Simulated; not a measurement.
## BaAs2Ru2 (I4/mmm): vibrational entropy S against temperature, fitted and tested on a withheld row

System: BaAs2Ru2 (I4/mmm), 1 Ba, 2 As and 2 Ru in the cell. Cell as run: a = 6.700, b = 6.700, c = 6.700 Å, angles 144.0, 144.0, 51.9°, 5 atoms. From the study “BaAs2Ru2 (I4/mmm): from the cell to its phonons”.

Method: DFT PBEsol, scalar-relativistic, plane waves, PAW; PAW set soft_1. Settings shared by all rows: cutoff 420 eV, 12×12×12 k-mesh, 4×4×4 q-mesh, Methfessel-Paxton occupations, smearing width 0.2 eV, PAW set soft 1. The program's warnings: phonon interpolation lacks quadrupole term. Spin-orbit coupling is left out, which can matter for the heavy elements here. A phonon run warned that its eigensolver left some bands unconverged in a pass. These are harmonic frequencies at zero temperature: anharmonic shifts, linewidths and thermal expansion are left out.

Harmonic thermodynamic functions per atom, from the density of states. Interpolated from a 4×4×4 q mesh.

The table, with one value held back:

```tsv
temperature (K)	vibrational entropy S (J/mol-atom/K)
0	0.00
50	4.16
100	12.15
200	25.26
300	34.42
400	41.24
500	46.64
600	51.10
700	?
800	58.18
900	61.09
1000	63.70
```

**Question.** What vibrational entropy S should the row at temperature = 700 K hold? Fit a suitable law to the other rows.

**Law.** At high temperature the harmonic entropy is S = 3R [ln(T/θ₀) + 1] + b/T², with kθ₀ the geometric mean of ħω, so S − 3R ln T is a straight line in 1/T² (3R = 24.943 J/(mol K), T in K). Only rows from 300 K up are used. In symbols, S − 3R ln T = c0 + c1 (10⁴/T²), with vibrational entropy S in J/mol-atom/K.

**Fit.** Least squares on 7 rows: the means are 0.0399084 for 10⁴/T² and -108.377 for S − 3R ln T; the sums about the means are Sxx = 0.00797109 and Sxy = 0.0591083. So c1 = Sxy/Sxx = 7.4153 and c0 = -108.377 − c1 × 0.0399084 = -108.673.

```tsv
temperature (K)	10⁴/T²	S − 3R ln T	computed	fit	computed − fit
300	0.11111	-107.8517	34.42	34.423	-0.003
400	0.0625	-108.2075	41.24	41.238	0.002
500	0.04	-108.3735	46.64	46.637	0.003
600	0.027778	-108.4612	51.10	51.094	0.006
800	0.015625	-108.5569	58.18	58.180	0.000
900	0.012346	-108.5849	61.09	61.093	-0.003
1000	0.01	-108.6029	63.70	63.704	-0.004
```

The intercept is 3R (1 − ln θ₀), so θ₀ = exp(1 − c0/3R) = 212 K, or 147 cm⁻¹.

**Prediction.** At temperature = 700 K, 10⁴/T² = 0.020408, the fit gives S − 3R ln T = -108.5217, so the law predicts 54.885 J/mol-atom/K. The computed value is 54.89 J/mol-atom/K, within one unit of its last digit of the prediction. The row lies between fitted rows, so this is an interpolation.

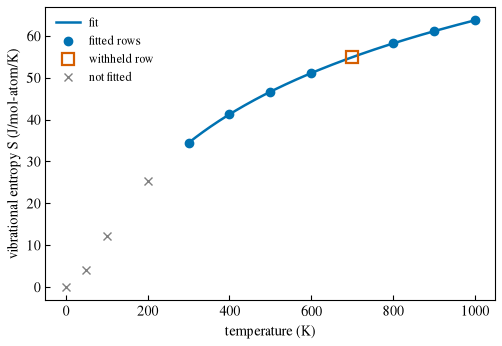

The rows, the fitted law and the withheld row.

Measured cost: 52 s on 1 × NVIDIA GB200 (shared by up to 2 runs) with 16 threads of Arm Neoverse V2, shared host (DFPT phonons, PBEsol, BaAs2Ru2, 5 atoms, k-mesh 12×12×12, cutoff 420 eV, q-mesh 4×4×4).

[Logs are printed without paths, hosts, clocks, repeated set-up lines and the standing remarks that a program may print on its own settings, such as how far it seeks lower states.]

[Hosts, paths, dates, database ids (printed as entryN), source tags and the programs' standing remarks are cut or masked in the printed files.]
